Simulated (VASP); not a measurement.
# Density of states of Ge

Ge in the tetragonal space group P4₃2₁2; a = 5.900 Å and c = 6.987 Å. An AM05 calculation by VASP (6 × 6 × 5 k-points). Zero is the top of the valence band.

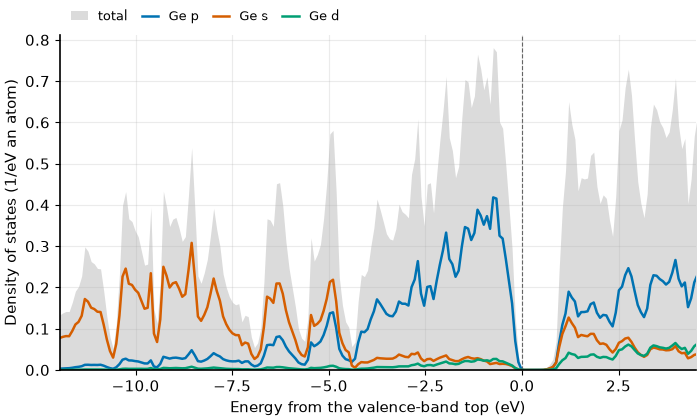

A gap of 0.50 eV parts the filled from the empty states on this mesh. Gaps from AM05 tend to fall short of measured ones. The curves by orbital count only what lies inside spheres round the atoms. The run leaves out spin–orbit coupling, which splits some of these states by up to a few tenths of an eV. Ge normally takes another structure (Fd3̄m).

The underlying crystal structure is not the ambient form of Ge, or its cell was measured under non-ambient conditions.

Cost of the run (VASP, SCF and DOS, AM05, Ge, 12 atoms, k-mesh 6×6×5, cutoff 410 eV): 56 s of wall time on 8 MPI ranks of Intel Xeon 6975P-C (Granite Rapids), shared host.
